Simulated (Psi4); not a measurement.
# C4H6 (1-methylcyclopropene) at wB97X/def2-SVP

Aim: the energy change on altering one bond length of C4H6 (1-methylcyclopropene) at wB97X/def2-SVP, from 2 runs. 

The calculation is run with Psi4 1.11.

**The experiment to reproduce.**

From NIST CCCBDB, for the gas: dipole moment 0.84 D.

The results are compared with them further down.

## (1) The system as given

The species is C4H6 (10 atoms), meant as a singlet with charge 0. As SMILES, `CC1=CC1`. The shape is that of a PBE0-D4/def2-TZVP optimisation.

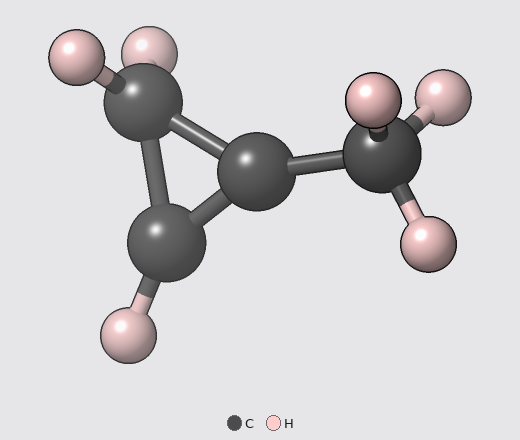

The structure, seen from a chosen angle (carbon dark grey, hydrogen pink).

## (2) The energy at wB97X/def2-SVP

Contents of input.inp:

```
memory 1.6 GB

molecule geom {
  0 1
  C
  C 1 1.466437
  C 2 1.288969 1 152.00669
  C 2 1.498752 3 64.53346 1 179.95991
  H 1 1.091324 2 111.66692 3 -0.13114
  H 1 1.09414 5 108.77066 2 -122.03279
  H 1 1.094108 5 108.77696 6 -115.91882
  H 3 1.07663 2 150.22202 1 0.03698
  H 4 1.092082 2 119.65879 3 -105.9272
  H 4 1.092091 9 113.36387 2 150.02444
  symmetry c1
}

set reference rks
set puream true
set e_convergence 1e-09
set d_convergence 1e-08
set scf_type pk
set dft_radial_points 99
set dft_spherical_points 590

result = energy("wb97x/def2-SVP")
```

The run is started by

```
psi4 -n 1 input.inp input.out
```

input.out (excerpt; [...] marks lines left out):

```text
[...]
  Running in c1 symmetry.
[...]
  Nuclear repulsion =  108.734767945730724
[...]
  Multiplicity = 1
[...]
  Nalpha       = 15
  Nbeta        = 15
[...]
    Number of basis functions: 86
[...]
   @RKS iter   1:  -155.64747294296802   -3.44301e-01   5.71902e-03 DIIS/ADIIS
[...]
   @RKS iter  12:  -155.78968296647162   -2.89901e-12   3.10594e-09 DIIS
[...]
    Orbital Energies [Eh]
    ---------------------
    Doubly Occupied:
       1A    -10.283136     2A    -10.280187     3A    -10.272194
       4A    -10.272006     5A     -0.996231     6A     -0.856412
       7A     -0.705057     8A     -0.643638     9A     -0.577770
      10A     -0.557721    11A     -0.538219    12A     -0.510391
      13A     -0.432629    14A     -0.385324    15A     -0.336249
[...]
  @RKS Final Energy:  -155.78968296647162
   => Energetics <=
    Nuclear Repulsion Energy =            108.7347679457307237
    One-Electron Energy =                -422.9919089535417243
    Two-Electron Energy =                 174.7851969385058055
    DFT Exchange-Correlation Energy =     -16.3177388971664179
    Empirical Dispersion Energy =           0.0000000000000000
    VV10 Nonlocal Energy =                  0.0000000000000000
    Total Energy =                       -155.7896829664716165
[...]
 Multipole Moments:
 ------------------------------------------------------------------------------------
     Multipole            Electronic (a.u.)      Nuclear  (a.u.)        Total (a.u.)
 ------------------------------------------------------------------------------------
 L = 1.  Multiply by 2.5417464519 to convert [e a0] to [Debye]
 Dipole X            :          0.0009690           -0.0010497           -0.0000807
 Dipole Y            :         -0.9363973            0.7876085           -0.1487888
 Dipole Z            :          1.4973320           -1.8305961           -0.3332641
 Magnitude           :                                                    0.3649700
[...]
```

Run time: 19 s. Hardware: 1 thread of Intel Xeon Platinum 8488C (Sapphire Rapids), shared host; peak memory 0.98 GiB.

## (3) The distorted shape at the same level

Contents of c4h6.in:

```
memory 1600 MB

molecule {
  0 1
  C     -1.341574     0.673378    -0.572791
  C     -0.367064    -0.222942     0.057589
  C      0.104666    -1.396062     0.307989
  C      0.852406    -0.254802     0.928299
  H     -2.085134     0.119408    -1.148311
  H     -1.856674     1.269888     0.186149
  H     -0.835204     1.378898    -1.238301
  H      0.057956    -2.465722     0.194949
  H      0.757186    -0.061542     1.998919
  H      2.107280     0.139860     0.394370
  symmetry c1
  no_reorient
  no_com
}

set basis def2-SVP
set puream true
set e_convergence 1e-09
set d_convergence 1e-08
set scf_type pk
set dft_radial_points 99
set dft_spherical_points 590

E, wfn = energy('wb97x', return_wfn=True)
oeprop(wfn, 'MULLIKEN_CHARGES', 'LOWDIN_CHARGES', 'MAYER_INDICES')
```

The run is started by

```
psi4 c4h6.in c4h6.out -n 1
```

c4h6.out (excerpt; [...] marks lines left out):

```text
[...]
  Running in c1 symmetry.
[...]
  Nuclear repulsion =  107.629096681250829
[...]
  Multiplicity = 1
[...]
  Nalpha       = 15
  Nbeta        = 15
[...]
    Number of basis functions: 86
[...]
   @RKS iter   1:  -155.60789659370619   -4.43768e-01   5.72136e-03 ADIIS/DIIS
[...]
   @RKS iter  12:  -155.75501958198748   -3.92220e-12   4.45236e-09 DIIS
[...]
  @RKS Final Energy:  -155.75501958198748
   => Energetics <=
    Nuclear Repulsion Energy =            107.6290966812508287
    One-Electron Energy =                -420.7056597482467168
    Two-Electron Energy =                 173.5665549052250753
    DFT Exchange-Correlation Energy =     -16.2450114202166560
    Empirical Dispersion Energy =           0.0000000000000000
    VV10 Nonlocal Energy =                  0.0000000000000000
    Total Energy =                       -155.7550195819874830
[...]
 Multipole Moments:
 ------------------------------------------------------------------------------------
     Multipole            Electronic (a.u.)      Nuclear  (a.u.)        Total (a.u.)
 ------------------------------------------------------------------------------------
 L = 1.  Multiply by 2.5417464519 to convert [e a0] to [Debye]
 Dipole X            :         11.5286004          -12.0261906           -0.4975902
 Dipole Y            :         12.9100223          -12.8912921            0.0187302
 Dipole Z            :         -9.0916857            8.9087189           -0.1829668
 Magnitude           :                                                    0.5304938
[...]
  Mulliken Charges: (a.u.)
   Center  Symbol    Alpha    Beta     Spin     Total
       1     C     2.96566  2.96566  0.00000  0.06868
       2     C     2.99758  2.99758  0.00000  0.00484
       3     C     3.10190  3.10190  0.00000 -0.20380
       4     C     3.04537  3.04537  0.00000 -0.09074
       5     H     0.47933  0.47933  0.00000  0.04134
       6     H     0.47685  0.47685  0.00000  0.04630
       7     H     0.47565  0.47565  0.00000  0.04870
       8     H     0.48797  0.48797  0.00000  0.02407
       9     H     0.47706  0.47706  0.00000  0.04587
      10     H     0.49263  0.49263  0.00000  0.01474
[...]
```

It took 18 s on 1 thread of Intel Xeon Platinum 8488C (Sapphire Rapids), shared host; peak memory 0.99 GiB.

## (4) Outcome

Level: wB97X/def2-SVP.

```
                                                          quantity          value
                                         first shape: total energy  -155.78968 Eh
                                        first shape: dipole moment         0.93 D
                                          first shape: HOMO energy       -9.15 eV
                                          first shape: LUMO energy        3.04 eV
                                        first shape: HOMO–LUMO gap       12.19 eV
                                     distorted shape: total energy  -155.75502 Eh
                                    distorted shape: dipole moment         1.35 D
                                      distorted shape: HOMO energy       -9.04 eV
                                      distorted shape: LUMO energy        2.91 eV
                                    distorted shape: HOMO–LUMO gap       11.96 eV
energy change with the C4–H10 bond stretched from 1.092 to 1.420 Å       0.943 eV
```

In words: With the C4–H10 bond stretched from 1.092 to 1.420 Å the energy rises by 0.94 eV (21.8 kcal/mol). The first shape isn't relaxed at this level, so the change isn't measured from a minimum. The measured dipole moment is 0.84 D (NIST CCCBDB); the computed value is 0.09 D (10 %) too high.
